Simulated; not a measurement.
BiOBr (P4/nmm), computed twice by G0W0.

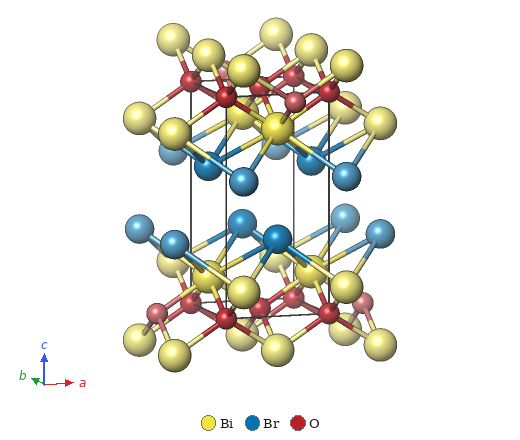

The structure (bismuth yellow, bromine blue, oxygen red). Some periodic images of atoms are drawn too.

The database entry behind the starting cell differs from later determinations by our own check (0.1 to 0.3 % short, probably kX units), so it need not match the best structure at ambient conditions.

Symmetry: P4/nmm, No. 129, tetragonal system. The conventional cell has a = 3.916 Å, b = 3.916 Å, c = 8.077 Å, α = 90.00°, β = 90.00°, γ = 90.00°. Nearest to Bi lie 4 O at 2.32 Å and 4 Br at 3.18 Å. Br has 4 Bi at 3.18 Å nearest. O has 4 Bi at 2.32 Å nearest. Farther neighbours and most contacts between anions are not listed.

```cif
data_structure
_symmetry_space_group_name_H-M 'P 1'
_symmetry_Int_Tables_number 1
_cell_length_a 3.9160
_cell_length_b 3.9160
_cell_length_c 8.0770
_cell_angle_alpha 90.000
_cell_angle_beta 90.000
_cell_angle_gamma 90.000
_cell_volume 123.86
loop_
_atom_site_label
_atom_site_type_symbol
_atom_site_fract_x
_atom_site_fract_y
_atom_site_fract_z
_atom_site_occupancy
Bi1 Bi 0.00000 0.50000 0.15400 1
Bi2 Bi 0.50000 0.00000 0.84600 1
Br3 Br 0.00000 0.50000 0.65300 1
Br4 Br 0.50000 0.00000 0.34700 1
O5 O 0.00000 0.00000 0.00000 1
O6 O 0.50000 0.50000 0.00000 1
```

The cell and positions come from the Crystallography Open Database and are kept as given unless a step says otherwise. Spin-orbit coupling is left out unless a run names it. PAW set soft_2, made with PBE.

The first (start r2SCAN, 4×4×2 mesh, 281 empty bands, screening to 100 eV; 1 × NVIDIA H100 80GB HBM3 (shared by 6 runs) with 3 threads of AMD EPYC 7R13 (Zen 3), shared host) gave, on its mesh: starting gap 2.68 eV, G0W0 gap 3.27 eV, RPA ε∞ (mean) 5.70, 14 s.

The second changes mesh from 4×4×2 to 6×6×4. What does it give?

It gave: starting gap 2.60 eV, G0W0 gap 3.18 eV, RPA ε∞ (mean) 5.60, 67 s. The G0W0 gap moves by −0.10 eV, −0.08 eV from the start and −0.02 eV from the correction. Σc changes by −0.19 eV at the valence top and +0.08 eV at the conduction bottom, and Σx − Vxc between them by −0.30 eV.

Limits: not at the basis limit; no spin-orbit coupling; coarse k mesh.

[Paths, hosts, dates, memory and timing lines, banners, echoed tables and standing remarks are left out of the program output.]

[Logs are printed without paths, hosts, clocks, repeated set-up lines and the standing remarks that a program may print on its own settings, such as how far it seeks lower states.]

[Runs of the session that timed out or met a known fault of the program may be left out.]

[Cells called generated may have been cut or substituted from an entry of the Crystallography Open Database or the Materials Project.]

[Hosts, paths, dates, database ids (printed as entryN), source tags and the programs' standing remarks are cut or masked in the printed files.]
